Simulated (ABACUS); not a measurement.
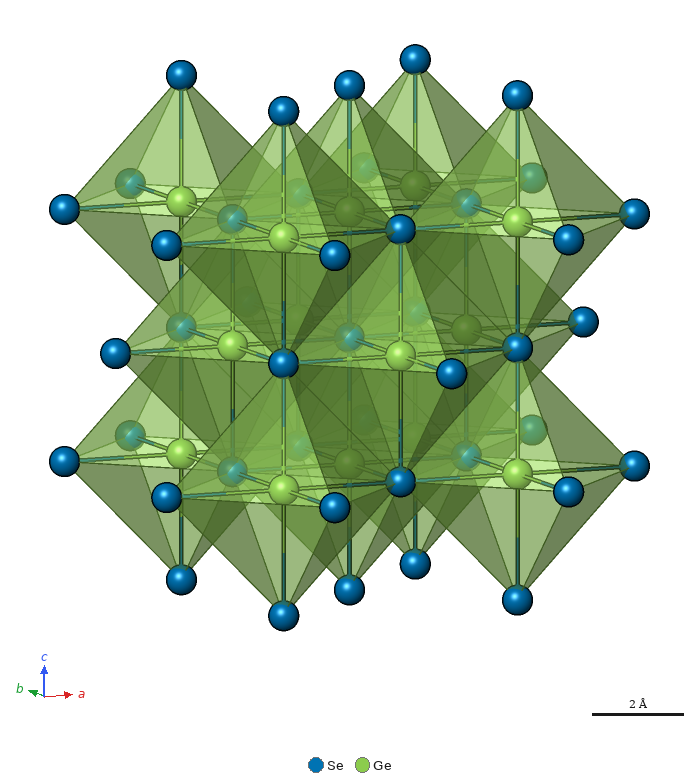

Fig. 1: The structure as given in the input (polyhedral view of the cell 4 times as large as that of the calculation, set on its symmetry axes, seen slightly off an axis; polyhedra are completed across the faces of the cell).

**Tune calculation, with input and output: GeSe (part 1 of 2)**

- system: GeSe (2 atoms in the cell)
- method: Kohn-Sham DFT of a periodic cell, PBE, GBRV ultrasoft 1.5 PBE, no spin polarisation (ABACUS 3.10.1)

The structure derives from a Materials Project entry. It belongs to a series of runs on one base structure; here: symmetry: 0.

Input file:
```
INPUT_PARAMETERS
suffix              GeSe
calculation         scf
basis_type          pw
pseudo_dir          ./
symmetry            0
dft_functional      pbe
ecutwfc             40
pseudo_rcut         10
nspin               1
nbands              14
ks_solver           dav
smearing_method     mv
smearing_sigma      0.00734986
scf_thr             1e-08
scf_nmax            60
mixing_type         broyden
mixing_beta         0.7
cal_force           1
cal_stress          1
ecutrho             320
kpar                4
```

File STRU:
```
ATOMIC_SPECIES
Se 78.9710 se_pbe_v1.uspp.F.UPF
Ge 72.6300 ge_pbe_v1.4.uspp.F.UPF

LATTICE_CONSTANT
1.8897261246

LATTICE_VECTORS
0.0000000000 2.8084536552 2.8084536552
2.8084536552 0.0000000000 2.8084536552
2.8084536552 2.8084536552 0.0000000000

ATOMIC_POSITIONS
Direct

Se
0.0
1
0.5000000000 0.5000000000 0.5000000000 1 1 1

Ge
0.0
1
0.0000000000 0.0000000000 0.0000000000 1 1 1
```

File KPT:
```
K_POINTS
0
Gamma
4 4 4 0 0 0
```

Machine: 4 threads of AMD EPYC (Zen 3), 192 GiB of memory available, shared host.

Command:
```bash
OMP_NUM_THREADS=1 mpirun -np 4 abacus > log
```

What the program printed:
```
ABACUS v3.10.1

               Atomic-orbital Based Ab-initio Computation at UStc

 ------------------------------------------------------------------------------------

 READING GENERAL INFORMATION
                           global_out_dir = OUT.GeSe/
                           global_in_card = INPUT
                               pseudo_dir = ./
                              orbital_dir =
                                    DSIZE = 4
                                    GSIZE = 1

 READING UNITCELL INFORMATION
                                    ntype = 2
                  lattice constant (Bohr) = 1.88973
              lattice constant (Angstrom) = 1

 READING ATOM TYPE 1
                               atom label = Se
                      L=0, number of zeta = 1
                      L=1, number of zeta = 1
                      L=2, number of zeta = 1
             number of atom for this type = 1

 READING ATOM TYPE 2
                               atom label = Ge
                      L=0, number of zeta = 1
                      L=1, number of zeta = 1
                      L=2, number of zeta = 1
             number of atom for this type = 1

                        TOTAL ATOM NUMBER = 2
DIRECT COORDINATES
    atom                   x                   y                   z     mag                  vx                  vy                  vz
taud_Se1            0.5000000000        0.5000000000        0.5000000000  0.0000        0.0000000000        0.0000000000        0.0000000000
taud_Ge1            0.0000000000        0.0000000000        0.0000000000  0.0000        0.0000000000        0.0000000000        0.0000000000

                          Volume (Bohr^3) = 298.971
                             Volume (A^3) = 44.3028

 Lattice vectors: (Cartesian coordinate: in unit of a_0)
                   +0            +2.80845            +2.80845
             +2.80845                  +0            +2.80845
             +2.80845            +2.80845                  +0
 Reciprocal vectors: (Cartesian coordinate: in unit of 2 pi/a_0)
            -0.178034           +0.178034           +0.178034
            +0.178034           -0.178034           +0.178034
            +0.178034           +0.178034           -0.178034
 The esolver type has been set to : ksdft_pw

                PAO radial cut off (Bohr) = 10

 Read in pseudopotential file is se_pbe_v1.uspp.F.UPF
                     pseudopotential type = US
          exchange-correlation functional = PBE
                 nonlocal core correction = 1
                        valence electrons = 6
                                     lmax = 2
                           number of zeta = 2
                     number of projectors = 6
                           L of projector = 0
                           L of projector = 0
                           L of projector = 1
                           L of projector = 1
                           L of projector = 2
                           L of projector = 2
                PAO radial cut off (Bohr) = 10

 Read in pseudopotential file is ge_pbe_v1.4.uspp.F.UPF
                     pseudopotential type = US
          exchange-correlation functional = PBE
                 nonlocal core correction = 1
                        valence electrons = 14
                                     lmax = 2
                           number of zeta = 3
                     number of projectors = 6
                           L of projector = 0
                           L of projector = 0
                           L of projector = 1
                           L of projector = 1
                           L of projector = 2
                           L of projector = 2
     initial pseudo atomic orbital number = 13

 SETUP THE ELECTRONS NUMBER
            electron number of element Se = 6
      total electron number of element Se = 6
            electron number of element Ge = 14
      total electron number of element Ge = 14
            AUTOSET number of electrons:  = 20
                           occupied bands = 10
                                   NBANDS = 14
                                   NLOCAL = 18

%%%%%%%%%%%%%%%%%%%%%%%%%%%%%%%%%%%%%%%%%%%%%%%%%%%%%%%%%%%%%%%%%%%%%%%%%%%%%%%%%%%%%%%%%%%%%%%%%%%%%%%%%%
 Warning: the number of valence electrons in pseudopotential > 4 for Ge: [Ar] 3d10 4s2 4p2
 Pseudopotentials with additional electrons can yield (more) accurate outcomes, but may be less efficient.
 If you're confident that your chosen pseudopotential is appropriate, you can safely ignore this warning.
%%%%%%%%%%%%%%%%%%%%%%%%%%%%%%%%%%%%%%%%%%%%%%%%%%%%%%%%%%%%%%%%%%%%%%%%%%%%%%%%%%%%%%%%%%%%%%%%%%%%%%%%%%

 SETUP THE PLANE WAVE BASIS
 energy cutoff for charge/potential (unit:Ry) = 160
            fft grid for charge/potential = [ 32, 32, 32 ]
                        fft grid division = [ 1, 1, 1 ]
        big fft grid for charge/potential = [ 45, 45, 45 ]
                                     nbxx = 91125
                                     nrxx = 32768

 SETUP PLANE WAVES FOR CHARGE/POTENTIAL
                    number of plane waves = 10177
                         number of sticks = 625

 PARALLEL PW FOR CHARGE/POTENTIAL
     PROC   COLUMNS(POT)             PW
        1            625          10177
 --------------- sum -------------------
        1            625          10177
                            number of |g| = 154
                                  max |g| = 14.4534
                                  min |g| = 0

 energy cutoff for dense charge/potential (unit:Ry) = 320
      fft grid for dense charge/potential = [ 45, 45, 45 ]
                                     nrxx = 91125

 SETUP PLANE WAVES FOR dense CHARGE/POTENTIAL
                    number of plane waves = 28811
                         number of sticks = 1237

 PARALLEL PW FOR dense CHARGE/POTENTIAL
     PROC   COLUMNS(POT)             PW
        1           1237          28811
 --------------- sum -------------------
        1           1237          28811
                            number of |g| = 307
                                  max |g| = 28.9068
                                  min |g| = 0

----------- Double Check Mixing Parameters Begin ------------
mixing_type: broyden
mixing_beta: 0.7
mixing_gg0: 1
mixing_gg0_min: 0.1
mixing_ndim: 8
----------- Double Check Mixing Parameters End ------------

 SETUP K-POINTS
                                    nspin = 1
                   Input type of k points = Monkhorst-Pack(Gamma)
                                   nkstot = 64
                               nkstot_ibz = 36
K-POINTS REDUCTION ACCORDING TO SYMMETRY
     IBZ    DIRECT_X    DIRECT_Y    DIRECT_Z  WEIGHT  ibz2bz
       1  0.00000000  0.00000000  0.00000000  0.0156       0
       2  0.25000000  0.00000000  0.00000000  0.0312       1
       3  0.50000000  0.00000000  0.00000000  0.0156       2
       4  0.00000000  0.25000000  0.00000000  0.0312       4
       5  0.25000000  0.25000000  0.00000000  0.0312       5
       6  0.50000000  0.25000000  0.00000000  0.0312       6
       7 -0.25000000  0.25000000  0.00000000  0.0312       7
       8  0.00000000  0.50000000  0.00000000  0.0156       8
       9  0.25000000  0.50000000  0.00000000  0.0312       9
      10  0.50000000  0.50000000  0.00000000  0.0156      10
      11  0.00000000  0.00000000  0.25000000  0.0312      16
      12  0.25000000  0.00000000  0.25000000  0.0312      17
      13  0.50000000  0.00000000  0.25000000  0.0312      18
      14 -0.25000000  0.00000000  0.25000000  0.0312      19
      15  0.00000000  0.25000000  0.25000000  0.0312      20
      16  0.25000000  0.25000000  0.25000000  0.0312      21
      17  0.50000000  0.25000000  0.25000000  0.0312      22
      18 -0.25000000  0.25000000  0.25000000  0.0312      23
      19  0.00000000  0.50000000  0.25000000  0.0312      24
      20  0.25000000  0.50000000  0.25000000  0.0312      25
      21  0.50000000  0.50000000  0.25000000  0.0312      26
      22  0.25000000  0.50000000 -0.25000000  0.0312      27
      23  0.00000000 -0.25000000  0.25000000  0.0312      28
      24  0.25000000 -0.25000000  0.25000000  0.0312      29
      25  0.50000000  0.25000000 -0.25000000  0.0312      30
      26  0.25000000  0.25000000 -0.25000000  0.0312      31
      27  0.00000000  0.00000000  0.50000000  0.0156      32
      28  0.25000000  0.00000000  0.50000000  0.0312      33
      29  0.50000000  0.00000000  0.50000000  0.0156      34
      30  0.00000000  0.25000000  0.50000000  0.0312      36
[... 6 further k points ...]

                               nkstot now = 36
[... K-POINTS DIRECT COORDINATES: 36 rows ...]

           k-point number in this process = 9
       minimum distributed K point number = 9

[... K-POINTS CARTESIAN COORDINATES: 9 rows ...]

[... K-POINTS DIRECT COORDINATES: 9 rows ...]

 SETUP PLANE WAVES FOR WAVE FUNCTIONS
     energy cutoff for wavefunc (unit:Ry) = 40
              fft grid for wave functions = [ 32, 32, 32 ]
                    number of plane waves = 1639
                         number of sticks = 187

 PARALLEL PW FOR WAVE FUNCTIONS
     PROC   COLUMNS(POT)             PW
        1            187           1639
 --------------- sum -------------------
        1            187           1639

 SETUP NONLOCAL PSEUDOPOTENTIALS IN PLANE WAVE BASIS
 Se non-local projectors:
 projector 1 L=0
 projector 2 L=0
 projector 3 L=1
 projector 4 L=1
 projector 5 L=2
 projector 6 L=2
 Ge non-local projectors:
 projector 1 L=0
 projector 2 L=0
 projector 3 L=1
 projector 4 L=1
 projector 5 L=2
 projector 6 L=2
      TOTAL NUMBER OF NONLOCAL PROJECTORS = 36

 Init Non-Local PseudoPotential table :
 Init Non-Local-Pseudopotential done.

                                     npwx = 1287

 Make real space PAO into reciprocal space.
       max mesh points in Pseudopotential = 699
     dq(describe PAO in reciprocal space) = 0.01
                                    max q = 763

 number of pseudo atomic orbitals for Se is 2
WARNING: norm of atomic wavefunction # 2 of atomic type Se is 0.999991, renormalized

 number of pseudo atomic orbitals for Ge is 3
WARNING: norm of atomic wavefunction # 3 of atomic type Ge is 0.999782, renormalized

 -------------------------------------------
 SELF-CONSISTENT
 -------------------------------------------
                                 init_chg = atomic

 PW ALGORITHM --------------- ION=   1  ELEC=   1--------------------------------

 Notice: Threshold on eigenvalues was too large.
 hsover_error=0.2 > DRHO=0.0247937
 Origin diag ethr = 0.01
 New diag ethr = 0.000123968

 Density error is 0.0241346645003
                          Error Threshold = 0.000123968272526
----------------------------------------------------------
     Energy           Rydberg                 eV
```
